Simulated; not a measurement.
# BeMoC4: what a guessed cell relaxes into, part 4 of 4

Where does this trial cell of BeMoC4 go when cell and atoms are let free?

DFT PBE, scalar-relativistic, plane waves, PAW.

## (6) Changed: dispersion d3bj

The input, input.yaml:

```yaml
crystal:
  lattice:
    - [2.477622578, 0.0, 0.0]
    - [-1.238811289, 2.1456840935, 0.0]
    - [0.0, 0.0, 18.2209217487]
  atoms:
    - { symbol: Be, position: [0.0, 0.0, 0.5] }
    - { symbol: Mo, position: [0.0, 0.0, 0.0] }
    - { symbol: C, position: [0.6666666667, 0.3333333333, 0.2625447847] }
    - { symbol: C, position: [0.3333333333, 0.6666666667, 0.7374552153] }
    - { symbol: C, position: [0.3333333333, 0.6666666667, 0.2625447847] }
    - { symbol: C, position: [0.6666666667, 0.3333333333, 0.7374552153] }
basis:
  ecutwfc: 420
kpoints:
  mp_grid: { grid: [18, 18, 4] }
hamiltonian:
  xc: pbe
  dispersion: d3bj
scf:
  occupations: { method: gaussian, width: 0.1 }
output:
  forces: true
  eigenvalues: true
  stress: true
```

Started as:

```sh
$ dft run input.yaml --threads 1 --pin off --max-ram 2560MiB --backend cpu --events-out ev --progress --plain --runs-dir out
```

Standard output (excerpt; [...] marks lines left out):

```text
Warning: RAYON_NUM_THREADS=1 ignored (pool sized by the plan → 1); use --threads N
[...]
Pseudopotentials: kind: paw
Pseudopotential: Be, paw, valence charge 2, recommended cutoff 420 eV (normal), Be.paw
Pseudopotential: Mo, paw, valence charge 14, recommended cutoff 420 eV (normal), Mo.paw
Pseudopotential: C, paw, valence charge 4, recommended cutoff 420 eV (normal), C.paw
Functional definition: PBE
[...]
Crystal: 6 atoms, lattice volume = 96.866 Å³
[...]
  atom   3  C      0.00000000     0.00000000    -0.01700370
  atom   4  C      0.00000000    -0.00000000     0.01700370
  atom   5  C      0.00000000    -0.00000000    -0.01700370
  atom   6  C      0.00000000     0.00000000     0.01700370
[...]
--- Stress (GPa, compression-positive) ---
       -1.301525       0.000000       0.000000
        0.000000      -1.301525       0.000000
        0.000000       0.000000      -1.693078
  P = ⅓ Tr σ = -1.4320 GPa (-14.320 kbar)
--- Band table (eV; the first three rows and the last of 111) ---
[... band rows left out ...]
[...]
```

Wall time 6.5 s (1 thread of Intel Xeon 6975P-C (Granite Rapids), shared host); peak memory 0.53 GiB.

| run | ending | energy change | pressure (GPa) | gap (eV) | force (eV/Å) | cycles | time |
| --- | --- | --- | --- | --- | --- | --- | --- |
| step 5 | converged | 0 | 0.0 | 0.00 | 0.00 | - | 1.9 min |
| variant | converged | -181.4 meV/atom (offset of the dispersion model) | -1.4 | 0.00 | 0.02 | 9 | 6.5 s |

Changing the dispersion term moves the energy by -181.4 meV/atom, and the pressure goes from 0.0 to -1.4 GPa. The dispersion term adds attraction between atoms and pulls the pressure down.

## (7) Relaxing again on a mesh for the new cell

The input, input.yaml:

```yaml
crystal:
  lattice:
    - [2.477622578, 0.0, 0.0]
    - [-1.238811289, 2.1456840935, 0.0]
    - [0.0, 0.0, 18.2209217487]
  atoms:
    - { symbol: Be, position: [0.0, 0.0, 0.5] }
    - { symbol: Mo, position: [0.0, 0.0, 0.0] }
    - { symbol: C, position: [0.6666666667, 0.3333333333, 0.2625447847] }
    - { symbol: C, position: [0.3333333333, 0.6666666667, 0.7374552153] }
    - { symbol: C, position: [0.3333333333, 0.6666666667, 0.2625447847] }
    - { symbol: C, position: [0.6666666667, 0.3333333333, 0.7374552153] }
basis:
  ecutwfc: 420
kpoints:
  mp_grid: { grid: [18, 18, 2] }
hamiltonian:
  xc: pbe
scf:
  occupations: { method: gaussian, width: 0.1 }
output:
  forces: true
  stress: true
  eigenvalues: true
  write_density: true
  write_potential: true
  elf: true
  volumetric_format: npy
relax:
  adjacent_minimum: "off"
  f_tol: 0.01
  max_steps: 80
  cell: { stress_tol: 0.05 }
```

Started as:

```sh
$ dft run input.yaml --threads 1 --pin off --max-ram 2560MiB --backend cpu --events-out ev --progress --plain --runs-dir out
```

Standard output:

```text
Warning: RAYON_NUM_THREADS=1 ignored (pool sized by the plan → 1); use --threads N
Engine: dft, x86_64-unknown-linux-gnu
Pseudopotentials: kind: paw
Pseudopotential: Be, paw, valence charge 2, recommended cutoff 420 eV (normal), Be.paw
Pseudopotential: Mo, paw, valence charge 14, recommended cutoff 420 eV (normal), Mo.paw
Pseudopotential: C, paw, valence charge 4, recommended cutoff 420 eV (normal), C.paw
Functional definition: PBE
  parameter kappa = 0.804
  parameter beta = 0.06672455060314922
  exchange = pbe_x(kappa = kappa, mu = beta*pi^2/3)
  correlation = pbe_c(beta = beta)
Crystal: 6 atoms, lattice volume = 96.866 Å³
Basis set: ecut = 420 eV, 1819 PW (Γ), exchange–correlation on 36×36×250 points (8 copies of the dense FFT grid, shifted against one another)
Bands: 22, of which v1, the nominal top of the filled ones, is band 16 counted from 1 (15 counted from 0)
Symmetry: 24 space group operations
Space group: P6/mmm (ITA 191), of the structure as read, at distance tolerance 4.6e-5 Å
k-points: 74 of 648
Non-local potential: Be, projectors of the file, l = 0: 2, l = 1: 2, l = 2: 1
Non-local potential: Mo, projectors of the file, l = 0: 3, l = 1: 2, l = 2: 2, l = 3: 1
Non-local potential: C, projectors of the file, l = 0: 2, l = 1: 2, l = 2: 1
PAW form: soft (Blöchl's): semilocal exchange-correlation on the pseudo side does not see the compensation charge
PAW one-centre angular grid: Be, 110 points (default); XC on 64 Gauss nodes
PAW one-centre angular grid: Mo, 590 points (default); XC on 64 Gauss nodes
PAW one-centre angular grid: C, 110 points (default); XC on 64 Gauss nodes
Initial density: superposition of atomic densities (neutral atoms: chi_scale 0, normalization atom), corrected by the library's trained network
Initial wavefunctions: pseudopotential atomic-orbital guess
Functional: x = pbe(κ = 0.804, μ = 0.2195149727645171), c = pbe(β = 0.06672455060314922)
SCF iter   1: F=—  HF=-6048.799767 eV  |F-HF|=—  |Δ(HF+E_count)|=         —  Δρ=4.74e-3  dr2=4.81e-2  ethr=1.77e-3  ⟨swp⟩=7.1  Hψ=8333  notcnv=0
preconditioner: auto → LDOS  [metal: Δε(μ)=0.046 eV  Ē_g=9.621 eV  σ=0.100 eV  W_gap=0.24  n_scr=12 (ndim 8)  ℏωp=18.5 eV  f_vac=0.212  D(μ)=2.06/eV (n_scr^D=10)  β→1.0]
SCF iter   2: F=—  HF=-6048.795905 eV  |F-HF|=—  |Δ(HF+E_count)|=   3.86e-3  Δρ=3.01e-3  dr2=1.16e-1  ethr=1.50e-4  ⟨swp⟩=2.4  Hψ=3113  notcnv=0  defer=64
SCF iter   3: F=—  HF=-6048.794430 eV  |F-HF|=—  |Δ(HF+E_count)|=   1.47e-3  Δρ=8.04e-4  dr2=1.01e-2  ethr=1.50e-4  ⟨swp⟩=1.1  Hψ=1572  notcnv=0  defer=64
SCF iter   4: F=—  HF=-6048.793527 eV  |F-HF|=—  |Δ(HF+E_count)|=   9.03e-4  Δρ=7.79e-4  dr2=1.50e-3  ethr=3.17e-5  ⟨swp⟩=1.3  Hψ=2201  notcnv=0  defer=60
SCF iter   5: F=—  HF=-6048.793363 eV  |F-HF|=—  |Δ(HF+E_count)|=   1.64e-4  Δρ=1.33e-4  dr2=7.52e-5  ethr=4.70e-6  ⟨swp⟩=1.2  Hψ=1690  notcnv=0  defer=60
SCF iter   6: F=—  HF=-6048.793410 eV  |F-HF|=—  |Δ(HF+E_count)|=   4.71e-5  Δρ=4.98e-5  dr2=2.32e-5  ethr=2.35e-7  ⟨swp⟩=2.1  Hψ=2164  notcnv=0  defer=60
SCF iter   7: F=—  HF=-6048.793407 eV  |F-HF|=—  |Δ(HF+E_count)|=   2.91e-6  Δρ=2.57e-5  dr2=3.93e-6  ethr=7.24e-8  ⟨swp⟩=2.0  Hψ=1998  notcnv=0  defer=60
SCF iter   8: F=—  HF=-6048.793407 eV  |F-HF|=—  |Δ(HF+E_count)|=   3.55e-7  Δρ=1.05e-5  dr2=8.75e-7  ethr=1.23e-8  ⟨swp⟩=1.2  Hψ=1571  notcnv=0  defer=60
SCF iter   9: F=—  HF=-6048.793407 eV  |F-HF|=—  |Δ(HF+E_count)|=   1.57e-7  Δρ=2.59e-6  dr2=1.04e-7  ethr=2.73e-9  ⟨swp⟩=1.5  Hψ=1649  notcnv=0  defer=60
SCF iter  10: F=-6048.793407 eV  HF=-6048.793407 eV  |F-HF|=1.09e-9  |Δ(HF+E_count)|=   6.80e-9  Δρ=5.49e-7  dr2=1.35e-9  ethr=3.13e-10  ⟨swp⟩=12.7  Hψ=10219  notcnv=0
SCF 1 converged in 10 iterations: F = -6048.793407 eV  dr2 = 1.35e-9
relax step   1: F+E_penalty+E_count = -6048.79340671 eV  Δ(F+E_penalty+E_count) = +0.000e0 eV  max|allowed force component| = 1.582e-5 eV/Å  Δτ_max = 0.0000 Å  P = +0.005 GPa  Ω = 96.866 Å³  (10 SCF iters, dr2 threshold 1.00e-7 eV, accepted)
Initial density: handed on by an earlier stage of this run
Initial wavefunctions: pseudopotential atomic-orbital guess (no wavefunctions were taken with the density)
iter 1 solved again at ethr=8.86e-8 eV; its pass at ethr=3.10e-3 eV (dr2=2.83e-5 eV) is discarded
SCF iter   1: F=—  HF=-6048.793378 eV  |F-HF|=—  |Δ(HF+E_count)|=         —  Δρ=1.38e-6  dr2=4.38e-9  ethr=8.86e-8  ⟨swp⟩=3.9  Hψ=13358  notcnv=0
eigensolver tolerance schedule: the retry pair's looser diagonalisation over-reported the residual by 6464.61 of it (diagonalisation noise at 0.23 of the residual, at the tolerance the schedule requests for it); recorded, not acted on — ethr = c·dr2/N_el stays at c = 1.0e-1
preconditioner: auto → LDOS  [metal: Δε(μ)=0.057 eV  Ē_g=9.777 eV  σ=0.100 eV  W_gap=0.30  n_scr=12 (ndim 8)  ℏωp=18.5 eV  f_vac=0.203  D(μ)=2.65/eV (n_scr^D=12)  β→1.0]
SCF iter   2: F=—  HF=-6048.793407 eV  |F-HF|=—  |Δ(HF+E_count)|=   2.88e-5  Δρ=1.55e-6  dr2=4.71e-9  ethr=1.37e-11  ⟨swp⟩=3.5  Hψ=3863  notcnv=0
SCF iter   3: F=—  HF=-6048.793407 eV  |F-HF|=—  |Δ(HF+E_count)|=   1.79e-9  Δρ=5.94e-7  dr2=8.12e-10  ethr=1.37e-11  ⟨swp⟩=1.6  Hψ=1729  notcnv=0
SCF iter   4: F=—  HF=-6048.793407 eV  |F-HF|=—  |Δ(HF+E_count)|=  6.78e-10  Δρ=4.14e-7  dr2=4.87e-10  ethr=2.54e-12  ⟨swp⟩=1.4  Hψ=1706  notcnv=0
SCF iter   5: F=—  HF=-6048.793407 eV  |F-HF|=—  |Δ(HF+E_count)|=  2.97e-10  Δρ=1.83e-7  dr2=1.19e-10  ethr=1.52e-12  ⟨swp⟩=1.6  Hψ=1885  notcnv=0
SCF iter   6: F=-6048.793407 eV  HF=-6048.793407 eV  |F-HF|=4.55e-12  |Δ(HF+E_count)|=  4.64e-11  Δρ=1.76e-8  dr2=9.21e-13  ethr=1.00e-12  ⟨swp⟩=6.9  Hψ=7511  notcnv=0
SCF 2 converged in 6 iterations: F = -6048.793407 eV  dr2 = 9.21e-13
relax step   2: F+E_penalty+E_count = -6048.79340671 eV  Δ(F+E_penalty+E_count) = -1.190e-9 eV  max|allowed force component| = 2.428e-5 eV/Å  Δτ_max = 0.0000 Å  P = +0.005 GPa  Ω = 96.866 Å³  stress off target by 2.81e-2 GPa  SCF on the basis re-selected at this cell (its energy is not comparable with the rows above)  (6 SCF iters)
basis re-selected at this cell: Δ(F+E_penalty+E_count) = -1.190e-9 eV, ΔP = +0.000 GPa vs the last step (what re-selecting the basis moved, of the pressure what is left beyond the Pulay correction that the steps carried, after the strain that the cell walked since its last selection, with what the two solves' SCF thresholds leave and, on support functions, any second-order correction that the steps lacked; it is no measure of the basis error at this ecutwfc). This SCF's stress stands 2.81e-2 GPa from its target on what of the cell is left free (relax.cell.stress_tol is 5.00e-2 GPa) and its largest allowed force component is 2.43e-5 eV/Å (relax.f_tol is 1.00e-2 eV/Å): within both
SCF converged after 6 iterations
Free energy (F): -6048.793407 eV
Harris-Foulkes:  -6048.793407 eV  (|F-HF|=4.55e-12)
Internal energy: -6048.780154 eV  (E = F + TS)
E sigma→0 (E₀):  -6048.786780 eV
Entropy (-TS):   -0.013253 eV (-2.209 meV/atom)
Fermi energy:    4.908147 eV
--- Per-component energies (eV) ---
  E_band       = -339.061728
  E_kinetic    = 821.845639
  E_local      = -6549.519212  (includes V_loc(G=0)·N_el)
  E_nonlocal   = 259.739285
  E_hartree    = 2892.812920
  E_xc         = -391.393138
  E_vxc        = -482.388082  (∫ρ·V_xc dr)
  E_paw        = -3659.327739  (= ΣΔE_a)
  E_vpaw       = -174.365182  (= ΣTr[D̂ρ^β])
  E_aug_tail   = 0.000071  (compensation charges beyond the density's cutoff)
  E_ewald      = 577.062021
  E_smearing   = -0.013253  (= −TS)
  E_closure    = 0.000000  (closes the sum)
  Σ components = -6048.793407   (vs F -6048.793407, Δ=0.00e0)
--- Forces (eV/Å), atoms counted from 1 ---
  atom   1  Be     0.00000000     0.00000000     0.00000000
  atom   2  Mo    -0.00000000    -0.00000000     0.00000000
  atom   3  C      0.00000000     0.00000000    -0.00002428
  atom   4  C      0.00000000    -0.00000000     0.00002428
  atom   5  C      0.00000000    -0.00000000    -0.00002428
  atom   6  C      0.00000000     0.00000000     0.00002428
  max |Σ_I F_I| component: 2.96e-16 eV/Å
--- Stress (GPa, compression-positive) ---
       -0.006052       0.000000       0.000000
        0.000000      -0.006052       0.000000
        0.000000       0.000000       0.028066
  P = ⅓ Tr σ = 0.0053 GPa (0.053 kbar)
--- Band table (eV; the first three rows and the last of 74) ---
  k-point 0: bands = ["-56.3904", "-30.4275", "-28.7123", "-28.7123", "-14.4048", "-14.4048", "-2.5292", "-2.5194", "-0.6780", "-0.5110", "1.9447", "1.9447", "1.9451", "1.9451", "2.3736", "4.0665", "4.0665", "4.2732", "5.1540", "8.6662", "8.6662", "9.1448"]
  k-point 1: bands = ["-56.3904", "-30.4275", "-28.7123", "-28.7123", "-14.4048", "-14.4048", "-2.5271", "-2.5217", "-0.6776", "-0.5113", "1.9447", "1.9447", "1.9449", "1.9449", "2.3725", "4.0665", "4.0665", "4.2849", "5.1364", "8.6662", "8.6662", "9.3567"]
  k-point 2: bands = ["-56.3719", "-30.4122", "-28.8148", "-28.7347", "-14.3326", "-14.3326", "-2.4429", "-2.4332", "-0.6007", "-0.3135", "1.6479", "1.6481", "1.7904", "1.7908", "2.4518", "3.9057", "4.2269", "4.3680", "5.0448", "8.5384", "8.6112", "9.2330"]
  k-point 73: bands = ["-55.6578", "-30.8951", "-30.8951", "-29.8309", "-7.5617", "-7.5617", "-7.5616", "-7.5616", "-5.4636", "-5.4634", "2.9328", "2.9328", "4.0136", "4.0136", "5.0103", "5.0103", "5.0118", "5.0118", "6.4949", "6.8010", "6.8010", "10.9372"]
--- Relaxed structure (1 steps of the walk, 1 accepted, 1 SCFs on fresh bases) ---
  F+E_penalty+E_count = -6048.79340671 eV   max|allowed force component| = 2.428e-5 eV/Å   (the final SCF, on the basis selected at the relaxed cell)
  cell:  # Å, volume = 96.8660 Å³
    - [2.4776225779781234, 0.0, 0.0]
    - [-1.2388112889890617, 2.1456840935189456, 0.0]
    - [0.0, 0.0, 18.2209217487]
  atoms:
    - { symbol: Be, position: [0.0, 0.0, 0.49999999999999994] }
    - { symbol: Mo, position: [0.0, 0.0, 0.0] }
    - { symbol: C, position: [0.6666666666666666, 0.33333333333333326, 0.2625447847] }
    - { symbol: C, position: [0.33333333333333326, 0.6666666666666665, 0.7374552152999999] }
    - { symbol: C, position: [0.33333333333333326, 0.6666666666666665, 0.2625447847] }
    - { symbol: C, position: [0.6666666666666666, 0.33333333333333326, 0.7374552152999999] }
```

Run time: 10 s. Hardware: 1 thread of Intel Xeon 6975P-C (Granite Rapids), shared host; peak memory 0.51 GiB.

Step by step:

```csv
step,E - E(step 1) (eV/cell),largest force component (eV/Å),pressure (GPa),volume (Å³)
1,0.0000,0.0000,0.01,96.87
2,0.0000,0.0000,0.01,96.87
```

Step 1 is the start. Step 2 repeats the geometry before it on a plane-wave basis chosen anew for that cell, so its energy need not be comparable with the rows above.

|  | before | after | change |
| --- | --- | --- | --- |
| a (Å) | 2.478 | 2.478 | 0.0 % |
| b (Å) | 2.478 | 2.478 | 0.0 % |
| c (Å) | 18.221 | 18.221 | 0.0 % |
| volume (Å³/atom) | 16.14 | 16.14 | 0.0 % |
| shortest distance (Å) | 1.430 | 1.430 | 0.0 % |
| space group (0.01 Å) | P6/mmm | P6/mmm | same |

Forces and stress were held to the start's 24 operations: a distortion of lower symmetry was not tested.

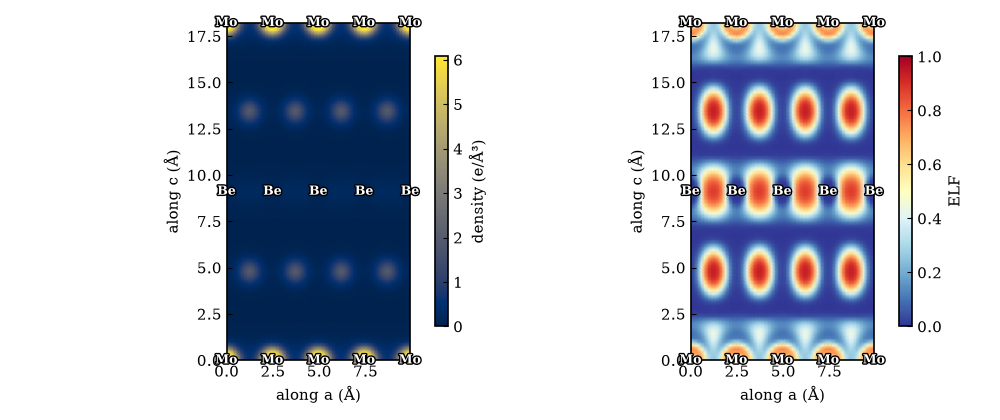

Density (left) and ELF (right) in a lattice plane of the grid's cell (edges 2.48 and 18.22 Å, at 0.000 of the third edge), which holds Be and Mo. Only atoms in the plane are labelled. Both are smooth fields of the valence electrons: close to the nuclei they are not physical.

Outside the cores ELF peaks at 0.93 on the C–C line, 0.7 Å from C; 0.88 on the Be–Be line, 1.1 Å from Be; 0.51 between the atoms, 1.8 Å from Mo.

## (8) What came out

The summary covers parts 1 to 4. Changes of volume or cell count from the first structure of part 1.

```
                              quantity                                                                        value
symmetry at the end (tolerance 0.05 Å)                                                 space group P6/mmm (No. 191)
                     conventional cell  a = 2.478 Å, b = 2.478 Å, c = 18.221 Å, α = 90.00°, β = 90.00°, γ = 120.00°
                                volume                                                                16.14 Å³/atom
              energy over the elements                                                                +0.63 eV/atom
                       gap on the mesh                                                                 none (metal)
```

In words: The space group P6/mmm (No. 191) is kept, and the volume per atom grows by 50.7 % from the first guess. The formation energy is positive, so the separate elements lie lower. No finished test with a distortion of lower symmetry is shown, so the end may be a saddle point. Layers here are held mostly by dispersion, which this level lacks, so their spacing and the stiffness across them are unreliable there. Other magnetic orders were not searched.
